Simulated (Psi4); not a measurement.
**TPSSh/def2-SVP run of CBrF3 (bromofluoroform)**

What is the energy change on altering one bond length of CBrF3 (bromofluoroform) at TPSSh/def2-SVP? 

Program for the calculation: Psi4 1.11.

**Measured values to compare with.**

From NIST CCCBDB, for the gas: dipole moment 0.64 D.

How close the calculation comes is told below.

### 1 The system as given

CBrF3: 5 atoms, total charge 0, spin state singlet. SMILES: `FC(F)(F)Br`. Geometry: relaxed at PBE0-D4/def2-TZVP.

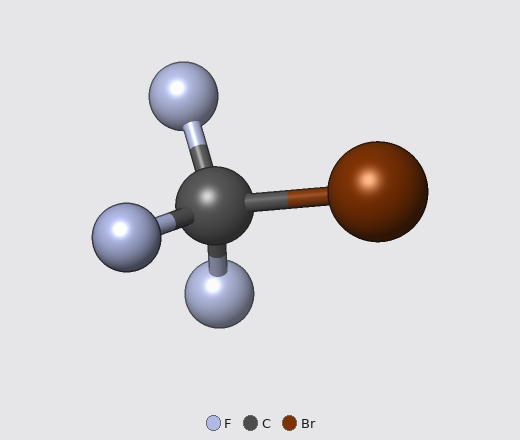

The structure, seen from a chosen angle (fluorine light blue, carbon dark grey, bromine brown).

### 2 Energy and forces at TPSSh/def2-SVP

cbrf3.inp reads:

```
memory 2200 mb

molecule system {
  F      0.037000     0.053990     1.362470
  C      0.040800    -0.093400     0.049910
  F     -0.703820    -1.138350    -0.263400
  F      1.279480    -0.318030    -0.349770
  Br    -0.653460     1.495800    -0.799190
  units angstrom
  symmetry c1
  no_reorient
  no_com
}

set globals {
  puream               true
  e_convergence        1e-09
  d_convergence        1e-08
  scf_type             pk
  dft_radial_points    99
  dft_spherical_points 590
}

result, w = gradient('tpssh/def2-SVP', return_wfn=True)
```

Command:

```bash
$ psi4 cbrf3.inp cbrf3.out -n 1
```

cbrf3.out:

```text
[...]
  Running in c1 symmetry.
[...]
  Nuclear repulsion =  368.321308079113464
[...]
  Multiplicity = 1
[...]
  Nalpha       = 34
  Nbeta        = 34
[...]
    Number of basis functions: 88
[...]
   @RKS iter   1: -2910.76768538993474   -1.09856e+00   1.63344e-02 ADIIS/DIIS
[...]
   @RKS iter  10: -2911.12188342197032   -2.00089e-11   7.17047e-09 DIIS
[...]
    Orbital Energies [Eh]
    ---------------------
    Doubly Occupied:
       1A   -482.518014     2A    -62.267732     3A    -56.070609
       4A    -56.066348     5A    -56.066348     6A    -24.667594
       7A    -24.667520     8A    -24.667519     9A    -10.424981
      10A     -8.641570    11A     -6.468259    12A     -6.453292
      13A     -6.453292    14A     -2.591077    15A     -2.587097
      16A     -2.587097    17A     -2.575541    18A     -2.575541
      19A     -1.311494    20A     -1.216359    21A     -1.216358
      22A     -0.811030    23A     -0.680758    24A     -0.602023
      25A     -0.602023    26A     -0.565468    27A     -0.471029
      28A     -0.471028    29A     -0.436449    30A     -0.436448
      31A     -0.409912    32A     -0.382402    33A     -0.305948
      34A     -0.305948
[...]
  @RKS Final Energy: -2911.12188342197032
   => Energetics <=
    Nuclear Repulsion Energy =            368.3213080791134644
    One-Electron Energy =               -4783.2849492995101173
    Two-Electron Energy =                1619.4047653431737217
    DFT Exchange-Correlation Energy =    -115.5630075447480323
    Empirical Dispersion Energy =           0.0000000000000000
    VV10 Nonlocal Energy =                  0.0000000000000000
    Total Energy =                      -2911.1218834219707787
[...]
 Multipole Moments:
 ------------------------------------------------------------------------------------
     Multipole            Electronic (a.u.)      Nuclear  (a.u.)        Total (a.u.)
 ------------------------------------------------------------------------------------
 L = 1.  Multiply by 2.5417464519 to convert [e a0] to [Debye]
 Dipole X            :         32.3023596          -32.3376738           -0.0353142
 Dipole Y            :        -73.9417957           74.0226321            0.0808365
 Dipole Z            :         39.5059247          -39.5491143           -0.0431896
 Magnitude           :                                                    0.0982190
[...]
  -Total Gradient:
     Atom            X                  Y                   Z
    ------   -----------------  -----------------  -----------------
       1        0.000286779987    -0.001491381222    -0.007870002391
       2        0.000118745643    -0.000271882117     0.000144303923
       3        0.004880113198     0.005915310975     0.002238759369
       4       -0.007468080229     0.000806145404     0.002786670524
       5        0.002184842717    -0.004997074716     0.002670782119
[...]
```

Run time: 18 s. Hardware: 1 thread of Intel Xeon 6975P-C (Granite Rapids), shared host; peak memory 0.98 GiB.

### 3 The distorted shape at the same level

cbrf3.py reads:

```python
import psi4

psi4.set_memory('2200 MB')
psi4.set_num_threads(1)
psi4.set_output_file('psi4.out', False)

m = psi4.geometry("""
0 1
F      0.49210736     0.69449514     2.75233697
C      0.49928832     0.41596840     0.27195805
F     -1.33002704    -2.15116973    -0.49775386
F      2.84005427    -0.00852078    -0.48332769
Br    -0.81267294     3.41912116    -1.33260841
units bohr
symmetry c1
""")

psi4.set_options({
    'basis': 'def2-SVP',
    'puream': True,
    'e_convergence': 1e-09,
    'd_convergence': 1e-08,
    'scf_type': 'pk',
    'dft_radial_points': 99,
    'dft_spherical_points': 590,
})

result, w = psi4.gradient('tpssh', return_wfn=True)
print('gradient / Eh bohr^-1')
print(result.np.round(6))
print(f'energy = {w.energy():.10f} Eh')
```

Command:

```bash
$ python cbrf3.py
```

psi4.out, shortened:

```text
[...]
  Running in c1 symmetry.
[...]
  Nuclear repulsion =  351.662603226244073
[...]
  Multiplicity = 1
[...]
  Nalpha       = 34
  Nbeta        = 34
[...]
    Number of basis functions: 88
[...]
   @RKS iter   1: -2910.69140902815798   -1.37905e+00   1.64857e-02 DIIS/ADIIS
[...]
   @RKS iter  12: -2911.06861457460991   -5.00222e-12   4.77690e-09 DIIS
[...]
  @RKS Final Energy: -2911.06861457460991
   => Energetics <=
    Nuclear Repulsion Energy =            351.6626032262440731
    One-Electron Energy =               -4749.8854249614814762
    Two-Electron Energy =                1602.5794943100397631
    DFT Exchange-Correlation Energy =    -115.4252871494122843
    Empirical Dispersion Energy =           0.0000000000000000
    VV10 Nonlocal Energy =                  0.0000000000000000
    Total Energy =                      -2911.0686145746099101
[...]
 Multipole Moments:
 ------------------------------------------------------------------------------------
     Multipole            Electronic (a.u.)      Nuclear  (a.u.)        Total (a.u.)
 ------------------------------------------------------------------------------------
 L = 1.  Multiply by 2.5417464519 to convert [e a0] to [Debye]
 Dipole X            :         -1.5447292            1.8146693            0.2699401
 Dipole Y            :          5.2784864           -4.5683673            0.7101191
 Dipole Z            :         -2.2678489            2.3094392            0.0415903
 Magnitude           :                                                    0.7608327
[...]
  -Total Gradient:
     Atom            X                  Y                   Z
    ------   -----------------  -----------------  -----------------
       1        0.008483175026     0.014242803078     0.015416631443
       2        0.026464152677     0.040399390369     0.010424569718
       3       -0.057842737015    -0.078045001481    -0.025018855380
       4        0.019870445351     0.010832786509    -0.000284676481
       5        0.003051029951     0.012541114659    -0.000512490316
[...]
```

On the terminal:

```text
gradient / Eh bohr^-1
[[ 0.008483  0.014243  0.015417]
 [ 0.026464  0.040399  0.010425]
 [-0.057843 -0.078045 -0.025019]
 [ 0.01987   0.010833 -0.000285]
 [ 0.003051  0.012541 -0.000512]]
energy = -2911.0686145746 Eh
```

Wall time 20 s (1 thread of Intel Xeon 6975P-C (Granite Rapids), shared host); peak memory 0.97 GiB.

### 4 What came out

Level: TPSSh/def2-SVP.

| quantity | value |
| --- | --- |
| first shape: total energy | -2911.12188 Eh |
| first shape: dipole moment | 0.25 D |
| first shape: HOMO energy | -8.33 eV |
| first shape: LUMO energy | -1.11 eV |
| first shape: HOMO–LUMO gap | 7.22 eV |
| first shape: largest force on an atom | 0.412 eV/Å |
| distorted shape: total energy | -2911.06861 Eh |
| distorted shape: dipole moment | 1.93 D |
| distorted shape: HOMO energy | -8.69 eV |
| distorted shape: LUMO energy | -2.56 eV |
| distorted shape: HOMO–LUMO gap | 6.13 eV |
| distorted shape: largest force on an atom | 5.158 eV/Å |
| energy change with the C2–F3 bond stretched from 1.321 to 1.717 Å | 1.450 eV |

**Reading.** With the C2–F3 bond stretched from 1.321 to 1.717 Å the energy rises by 1.45 eV (33 kcal/mol). The first shape isn't relaxed at this level, so the change isn't measured from a minimum. The largest force (first shape) is 0.41 eV/Å: the shape isn't a stationary point for this species at this level. The measured dipole moment is 0.64 D (NIST CCCBDB); the computed value is 0.39 D (61 %) too low.
